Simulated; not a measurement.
# Molecular dynamics, with input and output: TaN$_{3}$H$_{6}$O

System: TaN$_{3}$H$_{6}$O, SMILES [NH2][Ta]([NH2])([NH2])=[O].
Method: RKS revPBE-d4/def2-SVP.

The geometry comes from this level: PBE0-D4/def2-TZVP. Figures and captions count atoms from 1; the log counts them from 0 in places.

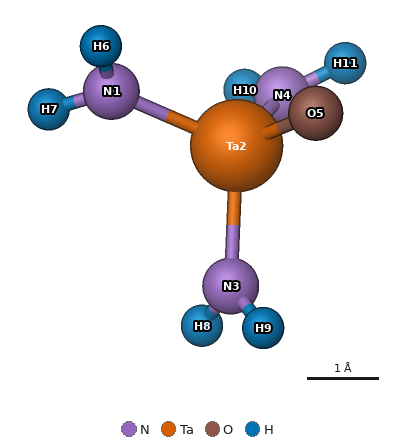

Fig. 1: The structure as given in the input (ball-and-stick view, seen at a tilt; atoms are numbered from 1 in the order of the input). Sticks mark near contacts.

The input:
```yaml
crystal:
  periodic: [false, false, false]
  atoms:
    - {symbol: N, position_ang: [-1.068877, 1.541664, 0.275060]}
    - {symbol: Ta, position_ang: [0.377868, 0.175438, 0.148964]}
    - {symbol: N, position_ang: [-0.040548, -1.403876, 1.291852]}
    - {symbol: N, position_ang: [0.662707, -0.378928, -1.744990]}
    - {symbol: O, position_ang: [1.836273, 0.883730, 0.725543]}
    - {symbol: H, position_ang: [-0.907858, 2.505604, 0.525967]}
    - {symbol: H, position_ang: [-2.060748, 1.370433, 0.202875]}
    - {symbol: H, position_ang: [-0.709443, -2.130734, 1.085458]}
    - {symbol: H, position_ang: [0.473226, -1.642066, 2.126934]}
    - {symbol: H, position_ang: [-0.054361, -0.635530, -2.407040]}
    - {symbol: H, position_ang: [1.557361, -0.342736, -2.210123]}
basis:
  gaussian: {orbitals: def2-SVP}
hamiltonian: {xc: {name: revPBE}, dispersion: d4}
md: {timestep: 0.5 fs, n_steps: 20, ensemble: nvt_nose_hoover, temperature: 1000, initial_velocities: maxwell_boltzmann, seed: 505}
```

Launch command:
```bash
dft run in.yaml --threads 4 --pin off --events-out ev --progress --plain --max-ram 10444MiB
```

Log:
```
Functional definition: revPBE
  name "revPBE"
  cite "Zhang & Yang, Phys. Rev. Lett. 80, 890 (1998) doi:10.1103/PhysRevLett.80.890"
  cite "Perdew, Burke & Ernzerhof, Phys. Rev. Lett. 77, 3865 (1996) doi:10.1103/PhysRevLett.77.3865"
  parameter kappa = 1.245
  parameter beta = 0.06672455060314922
  exchange = pbe_x(kappa = kappa, mu = beta*pi^2/3)
  correlation = pbe_c(beta = beta)
1311 factors; their error is unknown
mean field evaluation 1: about -8137.6420 eV, gradient 1.2e2 eV
mean field evaluation 2: about -7919.8685 eV, gradient 3.0e2 eV
mean field evaluation 4: about -8162.9978 eV, gradient 4.1e1 eV
mean field evaluation 8: about -8166.1752 eV, gradient 6.5e-1 eV
mean field evaluation 16: about -8166.1149 eV, gradient 9.3e-4 eV
mean field -8166.11490179 eV, -300.0991874494 hartree, gradient 6.5e-5 eV, S^2 0.000000; 0 other end points of the search recorded, 0 dependent functions left out
the calculation of the forces begins
reference -8166.11498459 eV, -300.0991904922 hartree; 24, 24 occupied and 94, 94 virtual orbitals, 1311 factors
md step     0: t =     0.00 fs  T =  1000.0 K  F+E_penalty+E_count = -8166.70675266 eV  E_kin = 1.163340 eV  conserved = -8165.54341267 eV  (30 SCF iters)
these checks for a lower state are left out or cut short: starts, cluster_reference, orbital_swaps, neighbouring_geometries, increment
1311 factors; their error is unknown
mean field -8166.06111924 eV, -300.0972109771 hartree, gradient 1.8e-5 eV, S^2 0.000000; 0 other end points of the search recorded, 0 dependent functions left out
[... from here on the field's lines of each further geometry are left out, up to the last ...]
md step     1: t =     0.50 fs  T =   954.6 K  F+E_penalty+E_count = -8166.65207412 eV  E_kin = 1.110519 eV  conserved = -8165.54155560 eV  (30 SCF iters, 3 dispersion substeps)
md step     2: t =     1.00 fs  T =   829.8 K  F+E_penalty+E_count = -8166.50160496 eV  E_kin = 0.965391 eV  conserved = -8165.53621708 eV  (31 SCF iters, 3 dispersion substeps)
md step     3: t =     1.50 fs  T =   692.9 K  F+E_penalty+E_count = -8166.33670681 eV  E_kin = 0.806109 eV  conserved = -8165.53061085 eV  (30 SCF iters, 3 dispersion substeps)
md step     4: t =     2.00 fs  T =   612.9 K  F+E_penalty+E_count = -8166.24161267 eV  E_kin = 0.713041 eV  conserved = -8165.52860546 eV  (31 SCF iters, 3 dispersion substeps)
md step     5: t =     2.50 fs  T =   615.9 K  F+E_penalty+E_count = -8166.24728043 eV  E_kin = 0.716498 eV  conserved = -8165.53084853 eV  (32 SCF iters, 3 dispersion substeps)
md step     6: t =     3.00 fs  T =   676.6 K  F+E_penalty+E_count = -8166.32129540 eV  E_kin = 0.787058 eV  conserved = -8165.53435201 eV  (31 SCF iters, 3 dispersion substeps)
md step     7: t =     3.50 fs  T =   750.2 K  F+E_penalty+E_count = -8166.40903050 eV  E_kin = 0.872746 eV  conserved = -8165.53646633 eV  (32 SCF iters, 3 dispersion substeps)
md step     8: t =     4.00 fs  T =   805.1 K  F+E_penalty+E_count = -8166.47329699 eV  E_kin = 0.936576 eV  conserved = -8165.53698682 eV  (32 SCF iters, 3 dispersion substeps)
md step     9: t =     4.50 fs  T =   828.8 K  F+E_penalty+E_count = -8166.50076896 eV  E_kin = 0.964204 eV  conserved = -8165.53692835 eV  (32 SCF iters, 3 dispersion substeps)
md step    10: t =     5.00 fs  T =   818.9 K  F+E_penalty+E_count = -8166.48918575 eV  E_kin = 0.952672 eV  conserved = -8165.53698464 eV  (31 SCF iters, 3 dispersion substeps)
md step    11: t =     5.50 fs  T =   774.6 K  F+E_penalty+E_count = -8166.43755006 eV  E_kin = 0.901134 eV  conserved = -8165.53699918 eV  (33 SCF iters, 3 dispersion substeps)
md step    12: t =     6.00 fs  T =   698.6 K  F+E_penalty+E_count = -8166.34818414 eV  E_kin = 0.812694 eV  conserved = -8165.53618688 eV  (32 SCF iters, 3 dispersion substeps)
md step    13: t =     6.50 fs  T =   605.5 K  F+E_penalty+E_count = -8166.23748477 eV  E_kin = 0.704378 eV  conserved = -8165.53391461 eV  (32 SCF iters, 3 dispersion substeps)
md step    14: t =     7.00 fs  T =   527.4 K  F+E_penalty+E_count = -8166.14345117 eV  E_kin = 0.613576 eV  conserved = -8165.53079401 eV  (33 SCF iters, 3 dispersion substeps)
md step    15: t =     7.50 fs  T =   504.3 K  F+E_penalty+E_count = -8166.11460169 eV  E_kin = 0.586663 eV  conserved = -8165.52897116 eV  (33 SCF iters, 3 dispersion substeps)
md step    16: t =     8.00 fs  T =   557.6 K  F+E_penalty+E_count = -8166.17791962 eV  E_kin = 0.648638 eV  conserved = -8165.53044758 eV  (33 SCF iters, 3 dispersion substeps)
md step    17: t =     8.50 fs  T =   667.9 K  F+E_penalty+E_count = -8166.31050176 eV  E_kin = 0.776984 eV  conserved = -8165.53485326 eV  (31 SCF iters, 3 dispersion substeps)
md step    18: t =     9.00 fs  T =   780.0 K  F+E_penalty+E_count = -8166.44548268 eV  E_kin = 0.907394 eV  conserved = -8165.53963843 eV  (33 SCF iters, 3 dispersion substeps)
md step    19: t =     9.50 fs  T =   833.2 K  F+E_penalty+E_count = -8166.50978790 eV  E_kin = 0.969315 eV  conserved = -8165.54227142 eV  (31 SCF iters, 3 dispersion substeps)
the calculation of the forces begins
reference -8165.89099506 eV, -300.0909590286 hartree; 24, 24 occupied and 94, 94 virtual orbitals, 1311 factors
1311 factors; their error is unknown
mean field evaluation 192: about -8164.2249 eV, gradient 2.6e1 eV
mean field -8165.89091261 eV, -300.0909559988 hartree, gradient 2.1e-5 eV, S^2 0.000000; 1 other end points of the search recorded, 0 dependent functions left out
the calculation of the forces begins
reference -8165.89099506 eV, -300.0909590286 hartree; 24, 24 occupied and 94, 94 virtual orbitals, 1311 factors
md step    20: t =    10.00 fs  T =   794.1 K  F+E_penalty+E_count = -8166.46324653 eV  E_kin = 0.923763 eV  conserved = -8165.54154192 eV  (33 SCF iters, 3 dispersion substeps)
```

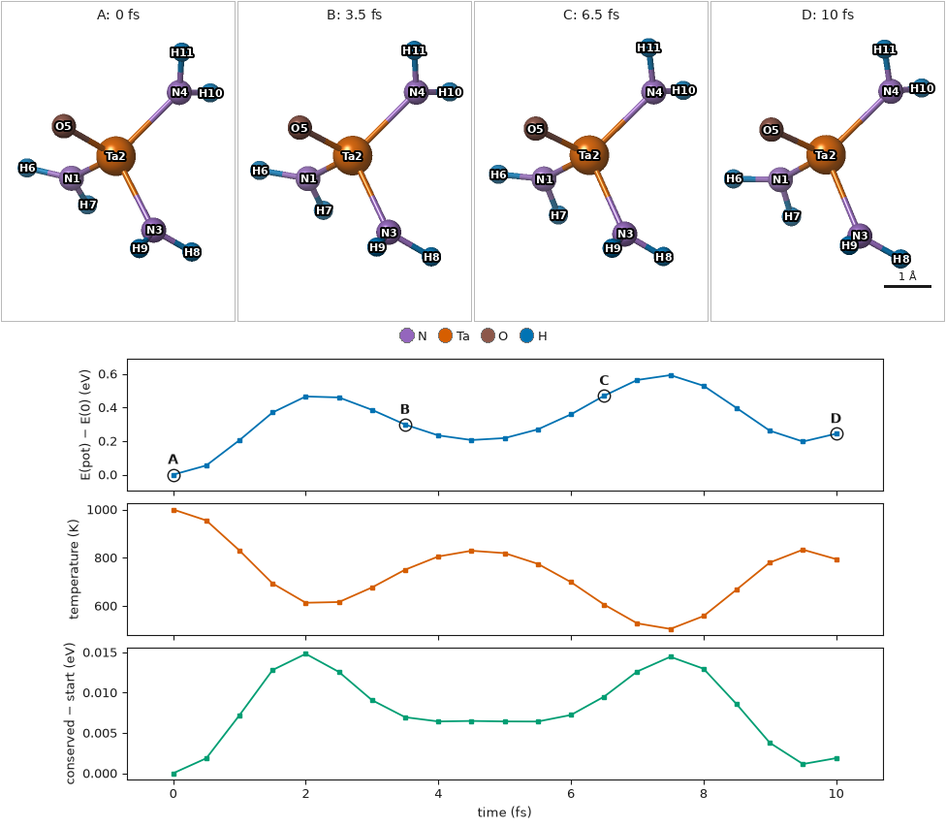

Fig. 2: Frames of the molecular dynamics (ball-and-stick, seen at a tilt) above the curves, on which the letters mark them. The trajectory kept here has 21 frames over 10 fs. The temperature starts at 1000 K, ranges from 504 to 1000 K and averages 687 K over the second half. The potential energy ends 0.244 eV above its first value. The conserved quantity stays within 0.015 eV. After an unweighted best fit of the last frame on the first, the root-mean-square displacement is 0.14 Å.

```
Total energy: -8166.46332897 eV, -300.1119919120 hartree
Atom 0 at    -1.081723     1.531170     0.321669 Å, force     1.063822     0.478841     0.071571 eV/Å
Atom 1 at     0.384194     0.177144     0.125124 Å, force    -0.712765    -1.374537     1.624184 eV/Å
Atom 2 at    -0.107460    -1.385623     1.423943 Å, force    -0.503005     0.658130    -1.808495 eV/Å
Atom 3 at     0.668761    -0.402524    -1.777384 Å, force    -1.216561    -0.143882     0.171298 eV/Å
Atom 4 at     1.817121     0.884467     0.822232 Å, force     0.070131     0.048968    -0.411414 eV/Å
Atom 5 at    -0.883791     2.395158     0.841330 Å, force     0.096052     0.113416    -0.148076 eV/Å
Atom 6 at    -2.020792     1.287231     0.564780 Å, force    -1.235764    -0.413560     0.034340 eV/Å
Atom 7 at    -0.654096    -2.250903     1.281152 Å, force    -0.122330     0.420077    -0.337703 eV/Å
Atom 8 at     0.566936    -1.659190     2.104254 Å, force     1.085125    -0.060275     1.154051 eV/Å
Atom 9 at    -0.023807    -0.618356    -2.515459 Å, force     0.124168     0.062768     0.385917 eV/Å
Atom 10 at     1.506280    -0.126856    -2.240130 Å, force     1.351128     0.210055    -0.735673 eV/Å
Dipole moment:    -0.560889    -0.301849    -0.284132 e Å
```

Trajectory as extended XYZ (Å, eV, eV/Å), 9 of the 21 frames kept, from step=0 to step=20:
```
11
Properties=species:S:1:pos:R:3:forces:R:3 step=0 time_fs=0.0 energy=-8166.70675 temperature=1000.0
N    -1.0689    1.5417    0.2751    0.3533  -0.3026  -0.0966
Ta    0.3779    0.1754    0.1490   -0.7261  -0.3521  -0.2882
N    -0.0405   -1.4039    1.2919    0.0580   0.4124  -0.2279
N     0.6627   -0.3789   -1.7450   -0.0492   0.0657   0.4680
O     1.8363    0.8837    0.7255    1.0309   0.5005   0.4082
H    -0.9079    2.5056    0.5260    0.0430   0.6983   0.1702
H    -2.0607    1.3704    0.2029   -0.7077  -0.0755  -0.0369
H    -0.7094   -2.1307    1.0855   -0.4550  -0.5376  -0.1080
H     0.4732   -1.6421    2.1269    0.3207  -0.2265   0.6037
H    -0.0544   -0.6355   -2.4070   -0.4726  -0.1810  -0.5017
H     1.5574   -0.3427   -2.2101    0.6047  -0.0016  -0.3907
11
Properties=species:S:1:pos:R:3:forces:R:3 step=2 time_fs=1.0 energy=-8166.50161 temperature=829.8
N    -1.0710    1.5383    0.2788    1.2437   0.9924   0.2532
Ta    0.3788    0.1759    0.1465   -0.9471  -0.6058  -0.1248
N    -0.0441   -1.4007    1.3092   -2.9351  -0.0998  -3.4267
N     0.6657   -0.3808   -1.7461   -2.1279  -0.4654  -0.4328
O     1.8316    0.8824    0.7346    1.1074   0.5407   0.3959
H    -0.8886    2.5215    0.5669   -0.2831  -0.5883  -0.1939
H    -2.0504    1.3530    0.2410   -1.2735  -0.0761  -0.0249
H    -0.7304   -2.1794    1.1022    0.8159   0.9738   0.2030
H     0.4590   -1.6357    2.0803    2.1322  -1.0358   3.3603
H    -0.0879   -0.6460   -2.4433    1.0374   0.3439   0.8255
H     1.5479   -0.3140   -2.1992    1.2301   0.0204  -0.8348
11
Properties=species:S:1:pos:R:3:forces:R:3 step=5 time_fs=2.5 energy=-8166.24728 temperature=615.9
N    -1.0726    1.5347    0.2849    1.1778   1.8792   0.5574
Ta    0.3800    0.1764    0.1428   -1.1568  -0.9160   0.1451
N    -0.0534   -1.3962    1.3305   -3.9443  -0.8173  -3.9617
N     0.6673   -0.3843   -1.7485   -2.7182  -0.7486  -1.3800
O     1.8259    0.8811    0.7485    1.1549   0.5694   0.3484
H    -0.8656    2.5326    0.6240   -0.6266  -1.6403  -0.5786
H    -2.0570    1.3258    0.2981   -0.8611   0.1030   0.0502
H    -0.7457   -2.2329    1.1313    1.5945   2.0455   0.3588
H     0.4777   -1.6455    2.0723    2.4601  -1.1485   3.5434
H    -0.1175   -0.6548   -2.4811    2.0535   0.6847   1.6961
H     1.5551   -0.2704   -2.1977    0.8662  -0.0111  -0.7792
11
Properties=species:S:1:pos:R:3:forces:R:3 step=8 time_fs=4.0 energy=-8166.47330 temperature=805.1
N    -1.0725    1.5338    0.2917   -0.0426   1.3923   0.5896
Ta    0.3811    0.1769    0.1391   -1.1960  -1.1534   0.4389
N    -0.0683   -1.3929    1.3463   -0.8950  -1.7574  -0.2277
N     0.6649   -0.3888   -1.7530   -1.1082  -0.4105  -1.7848
O     1.8218    0.8805    0.7630    1.1004   0.5580   0.2587
H    -0.8556    2.5103    0.6692   -0.6651  -1.4418  -0.5776
H    -2.0806    1.3010    0.3560    0.4230   0.4032   0.0086
H    -0.7283   -2.2443    1.1677    1.3064   1.8402   0.2250
H     0.5438   -1.6774    2.1336   -0.2516   0.2003  -0.2621
H    -0.1050   -0.6495   -2.4841    1.8047   0.5944   1.4516
H     1.5793   -0.2274   -2.2120   -0.4761  -0.2251  -0.1203
11
Properties=species:S:1:pos:R:3:forces:R:3 step=10 time_fs=5.0 energy=-8166.48919 temperature=818.9
N    -1.0723    1.5345    0.2968   -0.8188   0.4815   0.4083
Ta    0.3818    0.1771    0.1366   -1.1503  -1.2809   0.6462
N    -0.0793   -1.3922    1.3562    1.0950  -1.3648   1.3790
N     0.6622   -0.3923   -1.7574    0.4581   0.0799  -1.3065
O     1.8198    0.8805    0.7728    0.9980   0.5215   0.1719
H    -0.8569    2.4779    0.6925   -0.5018  -0.6620  -0.3072
H    -2.0932    1.2889    0.3947    1.0718   0.5294  -0.0868
H    -0.7007   -2.2296    1.1948    0.5735   0.9642   0.0039
H     0.5889   -1.6983    2.1770   -1.4818   0.8229  -1.7990
H    -0.0747   -0.6388   -2.4685    0.9132   0.2926   0.6256
H     1.5917   -0.2012   -2.2240   -1.1568  -0.3842   0.2647
11
Properties=species:S:1:pos:R:3:forces:R:3 step=12 time_fs=6.0 energy=-8166.34818 temperature=698.6
N    -1.0727    1.5355    0.3022   -1.3117  -0.7095   0.0220
Ta    0.3823    0.1773    0.1342   -1.0768  -1.3812   0.8530
N    -0.0896   -1.3923    1.3670    2.8379  -0.0175   2.1615
N     0.6598   -0.3956   -1.7628    2.2176   0.7145  -0.0312
O     1.8185    0.8809    0.7828    0.8495   0.4594   0.0671
H    -0.8628    2.4395    0.7129   -0.2068   0.5000   0.1743
H    -2.0958    1.2818    0.4327    1.3175   0.5386  -0.1885
H    -0.6679   -2.2061    1.2219   -0.5688  -0.5416  -0.3116
H     0.6204   -1.7115    2.2037   -2.0456   1.1277  -2.4218
H    -0.0361   -0.6254   -2.4473   -0.5958  -0.2074  -0.7941
H     1.5933   -0.1785   -2.2335   -1.4170  -0.4830   0.4693
11
Properties=species:S:1:pos:R:3:forces:R:3 step=15 time_fs=7.5 energy=-8166.11460 temperature=504.3
N    -1.0750    1.5359    0.3101   -1.2075  -1.9044  -0.5908
Ta    0.3831    0.1774    0.1307   -0.9480  -1.4600   1.1517
N    -0.1011   -1.3922    1.3861    4.3382   2.1361   2.2411
N     0.6594   -0.3996   -1.7704    3.7069   1.3401   2.0237
O     1.8174    0.8819    0.7977    0.5704   0.3255  -0.1099
H    -0.8745    2.3940    0.7483    0.2314   1.8724   0.8419
H    -2.0770    1.2803    0.4860    0.8455   0.3094  -0.2553
H    -0.6323   -2.1855    1.2560   -1.9992  -2.5543  -0.7208
H     0.6308   -1.7110    2.2007   -2.0366   1.1963  -2.2995
H     0.0063   -0.6106   -2.4343   -2.5613  -0.8322  -2.6453
H     1.5712   -0.1531   -2.2395   -0.9397  -0.4290   0.3632
11
Properties=species:S:1:pos:R:3:forces:R:3 step=18 time_fs=9.0 energy=-8166.44548 temperature=780.0
N    -1.0790    1.5336    0.3173    0.0939  -0.8614  -0.4125
Ta    0.3838    0.1773    0.1273   -0.8090  -1.4352   1.4395
N    -0.1063   -1.3891    1.4084    2.4334   1.5215   0.5407
N     0.6642   -0.4017   -1.7754    1.1815   0.6183   1.3307
O     1.8171    0.8834    0.8126    0.2680   0.1630  -0.2923
H    -0.8819    2.3853    0.8001    0.2493   1.2180   0.5079
H    -2.0413    1.2851    0.5343   -0.4328  -0.1394  -0.1193
H    -0.6357   -2.2140    1.2756   -1.2234  -1.3113  -0.6043
H     0.5992   -1.6855    2.1501   -0.8138   0.7291  -0.8599
H    -0.0005   -0.6118   -2.4723   -1.3763  -0.4239  -1.2794
H     1.5304   -0.1365   -2.2386    0.4293  -0.0788  -0.2512
11
Properties=species:S:1:pos:R:3:forces:R:3 step=20 time_fs=10.0 energy=-8166.46325 temperature=794.1
N    -1.0817    1.5312    0.3217    1.0638   0.4788   0.0716
Ta    0.3842    0.1771    0.1251   -0.7128  -1.3745   1.6242
N    -0.1075   -1.3856    1.4239   -0.5030   0.6581  -1.8085
N     0.6688   -0.4025   -1.7774   -1.2166  -0.1439   0.1713
O     1.8171    0.8845    0.8222    0.0701   0.0490  -0.4114
H    -0.8838    2.3952    0.8413    0.0961   0.1134  -0.1481
H    -2.0208    1.2872    0.5648   -1.2358  -0.4136   0.0343
H    -0.6541   -2.2509    1.2812   -0.1223   0.4201  -0.3377
H     0.5669   -1.6592    2.1043    1.0851  -0.0603   1.1541
H    -0.0238   -0.6184   -2.5155    0.1242   0.0628   0.3859
H     1.5063   -0.1269   -2.2401    1.3511   0.2101  -0.7357
```

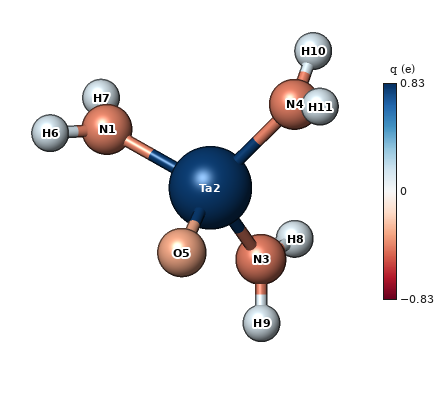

Fig. 3: Mulliken charges, as the colour of each atom (ball-and-stick view, seen at a tilt; atoms are numbered from 1 in the order of the input). By element: N −0.42 to −0.41, Ta +0.79, O −0.31 and H +0.12 to +0.14 e.

Key numbers:

```tsv
quantity	value
outcome	finished
mean temperature over the second half	687 K
trajectory	20 steps, 10 fs
ensemble	nvt_nose_hoover
temperature in the input	1000 K
time step	0.5 fs
potential energy (last step)	−8166.4633 eV
mean-field energy (last step)	−8165.8910 eV
dispersion energy (last step)	−0.5723 eV
SCF solution under orbital rotations (last step)	stable
largest force (length of the vector) (last step)	2.244 eV/Å
dipole moment (last step)	3.35 D
hardware	4 threads of Arm Neoverse V1, 23 GiB of memory available, shared host
wall time	30 s (CPU time 1.8 min)
peak memory	0.18 GiB
```

Remarks:

So short a trajectory is not equilibrated. The mean temperature stays far from the 1000 K of the thermostat over the second half: the run isn't equilibrated.
